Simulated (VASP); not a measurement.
# La3In with r2SCAN: from relaxation to properties, part 2 of 2

What structure and properties does r2SCAN give La3In, and how near are they to the measured ones? The start is a cell from a database of measured crystal structures.

VASP 6.6.1; r2SCAN; plane waves and PAW (La, In_d).

So far. Step 11 (Volume scan with r2SCAN (run 6)): The run ends at a pressure of -1.44 GPa. Step 12 (Volume scan with r2SCAN (run 7)): The pressure falls from -1.44 to -2.07 GPa. The parabola predicted -2.08 GPa, -0.01 GPa off.

**13. Side by side**

Times are for 4 MPI ranks of Intel Xeon 6975P-C (Granite Rapids), shared host. Results by setting:

```
no.  volume scale  energy above the lowest point (meV/atom)  pressure (GPa)  time  memory (GiB)
  1          0.94                                     18.08           2.820  14 s          0.77
  2          0.96                                      8.23           1.815  19 s           0.9
  3          0.98                                       2.3          0.8879  22 s           0.9
  4             1                                         0         0.04079  22 s          0.92
  5          1.02                                      1.05         -0.7304  22 s          0.92
  6          1.04                                      5.15          -1.442  18 s           0.9
  7          1.06                                     12.05          -2.073  19 s          0.89
```

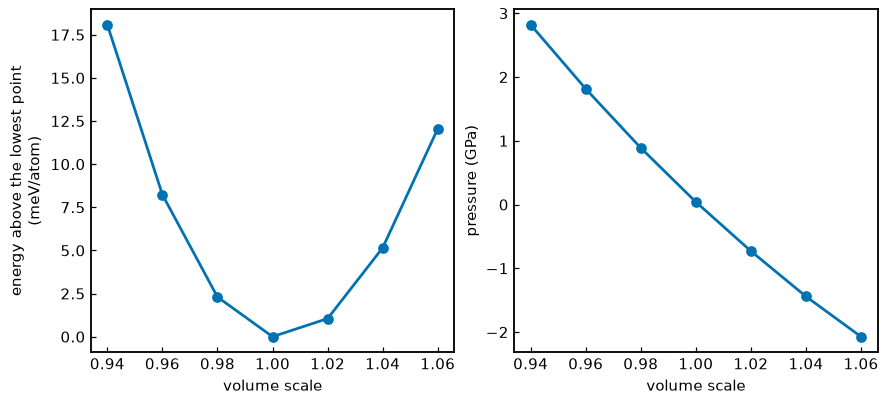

The series as plots.

**14. Fit for r2SCAN**

This step: Birch-Murnaghan fit, r2SCAN; plane waves and PAW (VASP 6.6.1).

No new run; the numbers come from the runs before.

This step gave:

| Quantity | Value |
| --- | --- |
| pressure derivative of the bulk modulus | 3.247 |
| r.m.s. error of the fit | 6.63e-6 eV/atom |
| minimum inside the sampled range | yes |
| bulk modulus | 40.35 GPa |
| equilibrium volume of the fit | 32.78 Å³/atom |

Table of energy above the fitted minimum by volume:

```
volume (Å³/atom)  energy above the fitted minimum (eV/atom)
           30.71                                     0.0181
           31.36                                    0.00827
           32.01                                    0.00234
           32.67                                     4.1e-5
           33.32                                    0.00109
           33.97                                    0.00519
           34.63                                     0.0121
```

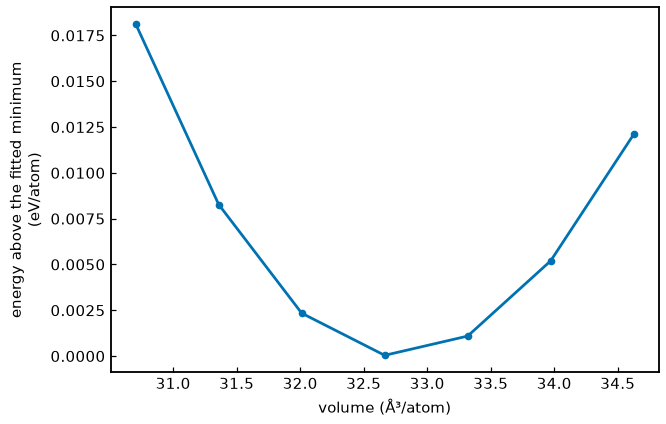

Energy above the fitted minimum, plotted against volume.

The fitted volume lies +0.35 % from the relaxed one. At a finite cutoff and mesh the minimum of the energy and the zero of the stress don't quite coincide, and the relaxation stops at a threshold.

**15. Vibrations at Γ (r2SCAN)**

This step: r2SCAN; plane waves and PAW (La, In_d) (VASP 6.6.1).

Zone-centre modes test whether the atoms sit at a minimum within this cell. IBRION = 6 takes the force constants from differences of forces between displaced cells, so the forces must be tight.

The input, INCAR:

```
SYSTEM = La3In
PREC = Accurate
ENCUT = 400
EDIFF = 1E-08
NELM = 100
ISMEAR = 1
SIGMA = 0.2
LREAL = .FALSE.
ALGO = Normal
METAGGA = R2SCAN
LASPH = .TRUE.
NBANDS = 29
LORBIT = 11
LWAVE = .FALSE.
LCHARG = .FALSE.
KPAR = 4
IBRION = 6
NFREE = 2
POTIM = 0.015
ISIF = 2
NSW = 1
```

The input, POSCAR:

```
La3In
1.0
    5.0743686854      0.0000000000      0.0000000000
    0.0000000000      5.0743686854      0.0000000000
    0.0000000000      0.0000000000      5.0743686854
La In
3 1
Direct
    0.0000000000      0.5000000000      0.5000000000
    0.5000000000      0.0000000000      0.5000000000
    0.5000000000      0.5000000000      0.0000000000
    0.0000000000      0.0000000000      0.0000000000
```

The input, KPOINTS:

```
Automatic mesh
0
Gamma
8 8 8
0 0 0
```

Potentials, in the order of the species: La and In_d (PBE family, release 64).

On the command line:

```sh
> mpirun -np 4 vasp_std
```

It took 9.2 min on 4 MPI ranks of Intel Xeon 6975P-C (Granite Rapids), shared host; peak memory 2.5 GiB; 36 min of CPU time.

The last energy, forces, stress and levels in OUTCAR belong to the last displaced cell, not to the cell of POSCAR.

Numbers from this step:

* irreducible k-points: 35
* pressure of the cell: 0.05724 GPa
* largest force of the cell: 0 eV/Å

The modes at Γ (shares of kinetic energy by element, %):

```
mode  frequency (cm⁻¹)  symmetry  La %  In %
   1              -0.5  acoustic    79    21
   2              -0.5  acoustic    79    21
   3              -0.5  acoustic    79    21
   4              29.6       T2u   100     0
   5              29.6       T2u   100     0
   6              29.6       T2u   100     0
   7              87.4       T1u    34    66
   8              87.4       T1u    34    66
   9              87.4       T1u    34    66
  10              96.8       T1u    87    13
  11              96.8       T1u    87    13
  12              96.8       T1u    87    13
```

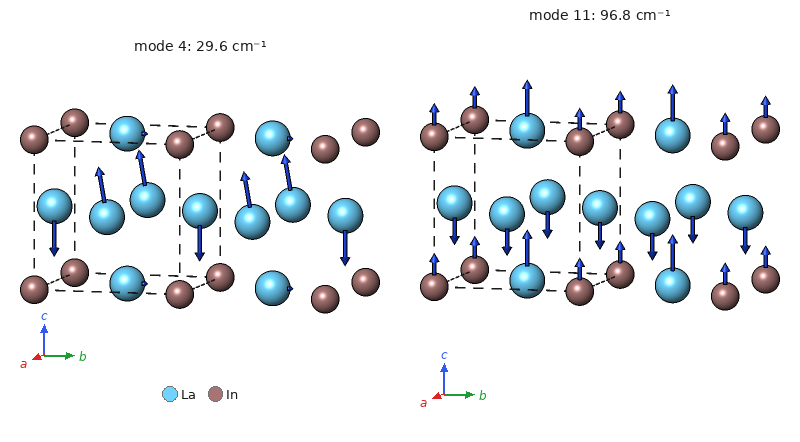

Displacement patterns of modes 4 and 11 at Γ; arrows are exaggerated. 1×2×1 cells are drawn. Some periodic images of atoms are drawn too.

The three acoustic modes lie within 0.5 cm⁻¹ of zero, and all others are real. By the characters of their eigenvectors the optical modes sort into (cm⁻¹) infrared active: T1u 87, T1u 97; silent: T2u 30.

**16. Summary of results**

| Item | Value |
| --- | --- |
| relaxed volume | 32.67 Å³/atom |
| relaxed conventional cell a, b, c | 5.074, 5.074, 5.074 Å |
| space group after relaxing, within 0.02 Å | Pm-3m (No. 221) |
| band gap | none, a metal |
| DOS at the Fermi level | 8.62 states/eV/cell |
| bulk modulus from the fit | 40.3 GPa |
| volume from the fit | 32.8 Å³/atom |
| highest zone-centre mode | 96.8 cm⁻¹ |

What this shows: With r2SCAN, La3In relaxes to 32.67 Å³/atom in space group Pm-3m (held by the symmetry of the run), comes out as a metal and has a bulk modulus of 40.3 GPa. Against the listed cell the volume lies -0.6 %. Bands along the symmetry lines (r2SCAN): Of the bands kept, 3 cross the Fermi level on this path. Vibrations at Γ (r2SCAN): The highest mode in this list at Γ, 96.8 cm⁻¹, is mostly motion of La (87 % of the kinetic energy). Spin-orbit coupling is left out, and with elements this heavy it would split and shift bands near the Fermi level. The k-sampling is coarse for a metal, so the Fermi level, pressures and the shape of the cell carry errors. Modes at Γ alone can't show that the crystal is stable at other wave vectors. No search among competing phases was made, and a listed structure need not be the one stable at ambient conditions. All values are for a static lattice at zero temperature.

Comparison with the measured values:

| quantity | measured | r2SCAN |
| --- | --- | --- |
| lattice constant a (Å) | 5.0785 | 5.074 (-0.1 %) |

Measured values from arxiv:2410.10443 (2024).

Verdict: The lattice constant a is off by -0.1 %: good agreement. The grades are ours: good and fair within 0.7 and 1.5 % for the lattice constant a. For lattice constants the calculation has a static lattice, without zero-point motion or thermal expansion.

[Lines on the potential files, build, host, timing and source positions are cut from VASP's logs without a mark.]

[Logs are printed without paths, hosts, clocks, repeated set-up lines and the standing remarks that a program may print on its own settings, such as how far it seeks lower states.]

[Hosts, paths, dates, database ids (printed as entryN), source tags and the programs' standing remarks are cut or masked in the printed files.]

[A measured line is paired with the nearest computed mode of its activity, which favours agreement.]

[In band tables of VASP the shares of atoms and orbitals are scaled to a sum of 1 inside the atoms' spheres.]
